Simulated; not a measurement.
## SrCd (Pm-3m): heat capacity C_V against temperature, fitted and tested on a withheld row

System: SrCd (Pm-3m), 1 Sr and 1 Cd in the cell. Cell as run: a = 3.976, b = 3.976, c = 3.976 Å, angles 90.0, 90.0, 90.0°, 2 atoms. From the study “SrCd (Pm-3m): from the cell to its phonons”.

Method: DFT PBEsol, scalar-relativistic, plane waves, PAW; PAW set soft_1. Settings shared by all rows: cutoff 420 eV, 12×12×12 k-mesh, 4×4×4 q-mesh, Methfessel-Paxton occupations, smearing width 0.2 eV, PAW set soft 1. These are harmonic frequencies at zero temperature: anharmonic shifts, linewidths and thermal expansion are left out.

Harmonic thermodynamic functions per atom, from the density of states. Interpolated from a 4×4×4 q mesh.

The table, with one value held back:

```
temperature (K)  heat capacity C_V (J/mol-atom/K)
              0                              0.00
             50                             16.51
            100                             22.24
            200                             24.22
            300                                 ?
            400                             24.76
            500                             24.82
            600                             24.86
            700                             24.88
            800                             24.89
            900                             24.90
           1000                             24.91
```

Fit the rows given and predict the heat capacity C_V at temperature = 300 K.

**Law.** At high temperature the harmonic heat capacity approaches 3R as C_V = 3R (1 − Θ²/20T² + b/T⁴), a parabola in 1/T², with Θ the second-moment Debye temperature. Only rows above 0.85 × 3R are used. In symbols, C_V = c0 + c1 w + c2 w², w = 10⁴/T², with heat capacity C_V in J/mol-atom/K.

**Fit.** Least squares on 9 rows gives c0 = 24.9386, c1 = -2.9281 and c2 = 0.22952.

| temperature (K) | w | computed | fit | computed − fit |
| --- | --- | --- | --- | --- |
| 100 | 1 | 22.24 | 22.240 | 0.000 |
| 200 | 0.25 | 24.22 | 24.221 | -0.001 |
| 400 | 0.0625 | 24.76 | 24.756 | 0.004 |
| 500 | 0.04 | 24.82 | 24.822 | -0.002 |
| 600 | 0.027778 | 24.86 | 24.857 | 0.003 |
| 700 | 0.020408 | 24.88 | 24.879 | 0.001 |
| 800 | 0.015625 | 24.89 | 24.893 | -0.003 |
| 900 | 0.012346 | 24.90 | 24.902 | -0.002 |
| 1000 | 0.01 | 24.91 | 24.909 | 0.001 |

The intercept, 24.94, stands against 3R = 24.94 J/(mol K). From the linear term, Θ = √(−20 × 10⁴ c1 / c0) = 153 K.

**Prediction.** At temperature = 300 K, w = 0.11111, so the law predicts 24.616 J/mol-atom/K. The computed value is 24.61 J/mol-atom/K, within one unit of its last digit of the prediction. The row lies between fitted rows, so this is an interpolation. The miss is of the size of the rounding of the printed values.

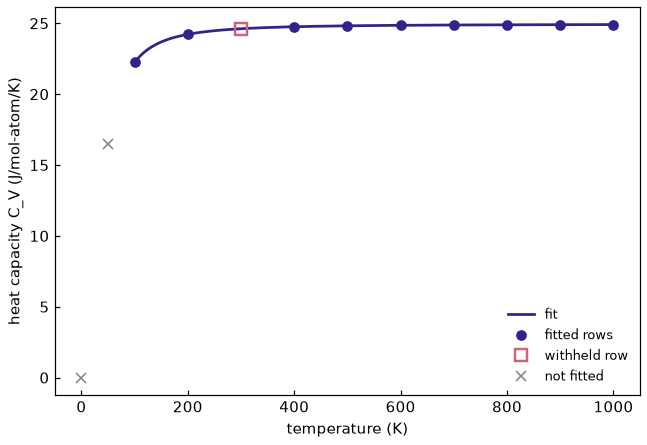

The rows, the fitted law and the withheld row.

Measured cost: 8.6 min on 4 threads of Arm Neoverse V2, shared host (DFPT phonons, PBEsol, SrCd, 2 atoms, k-mesh 12×12×12, cutoff 420 eV, q-mesh 4×4×4).

[Logs are printed without paths, hosts, clocks, repeated set-up lines and the standing remarks that a program may print on its own settings, such as how far it seeks lower states.]

[Hosts, paths, dates, database ids (printed as entryN), source tags and the programs' standing remarks are cut or masked in the printed files.]
